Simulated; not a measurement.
# Formation energy of V_F in Rb₂PtF₆

An F vacancy (V_F) in Rb₂PtF₆ (P3̄m1), in a supercell of 54 atoms. The energies are PBEsol results of an electronic-structure code. Formation energies are given with chemical potentials of the pure elements. For F this is the F-rich limit, where the defect costs the most; other conditions shift all charge states alike. Each straight piece belongs to one charge state, whose charge is the slope; dots mark the transition levels.

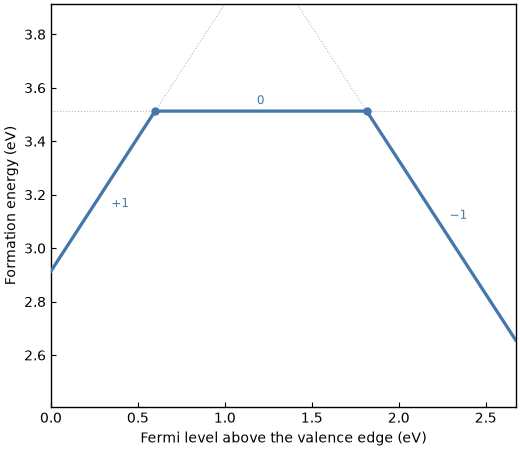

From the valence edge to the conduction edge the lowest charge state goes +1 → 0 → −1. The transition levels are ε(+1/0) = 0.60 eV and ε(0/−1) = 1.82 eV, counted from the valence edge.

Charge states from +1 to −1 were run. The corrections for finite cell size reach 0.41 eV. PBEsol gives a gap of 2.67 eV, probably less than the measured one, and it can misplace deep levels by several tenths of an eV. Whether Rb₂PtF₆ takes this structure at room conditions isn't tested here.

Unless a measurement is named, the values are calculated.

Wall times in the study that this comes from, which may hold more runs than are used here, all on 4 threads of Arm Neoverse V1, shared host:

| run | level | formula | atoms | charge | k-mesh | cutoff | runs | wall time |
| --- | --- | --- | --- | --- | --- | --- | --- | --- |
| relaxation of atoms | PBEsol | Rb12Pt6F35 | 53 | -1 | 1×1×1 | 420 eV | 1 | 2.7 min |
| relaxation of atoms | PBEsol, spin-polarised | Rb12Pt6F35 | 53 | 0 | 1×1×1 | 420 eV | 1 | 2.4 min |
| relaxation of atoms | PBEsol | Rb12Pt6F35 | 53 | +1 | 1×1×1 | 420 eV | 1 | 7.4 min |
| relaxation of atoms | PBEsol, spin-polarised | Rb12Pt6F35 | 53 | -1 | 1×1×1 | 420 eV | 1 | 15 min |
| relaxation of atoms | PBEsol | Rb2PtF6 | 27 | 0 | 1×1×2 | 420 eV | 1 | 6.4 s |
| SCF and bands | PBEsol | Rb2PtF6 | 9 | 0 | 6×6×6 | 420 eV | 2 | 13 s each |
| SCF, from a saved state | PBEsol | Rb12Pt6F35 | 53 | -1 | 2×2×2 | 420 eV | 1 | 77 s |
| SCF, from a saved state | PBEsol, spin-polarised | Rb12Pt6F35 | 53 | 0 | 2×2×2 | 420 eV | 3 | 5 to 6.4 min each |
| SCF and fields at the nuclei, from a saved state | PBEsol, spin-polarised | Rb12Pt6F35 | 53 | 0 | 2×2×2 | 420 eV | 1 | 2.9 min |
| SCF, from a saved state | PBEsol | Rb12Pt6F35 | 53 | +1 | 2×2×2 | 420 eV | 1 | 72 s |
| SCF and fields at the nuclei, from a saved state | PBEsol, spin-polarised | Rb12Pt6F35 | 53 | -1 | 2×2×2 | 420 eV | 1 | 2.6 min |
| SCF | PBEsol | Rb2PtF6 | 27 | 0 | 2×2×4 | 420 eV | 1 | 11 s |
| place-levels (post-processing) | PBEsol | Rb12Pt6F35 | 53 | 0 | – | – | 1 | 0.5 s |

Each time is that of one step. Some steps read the files of earlier runs, which need not all be listed here.
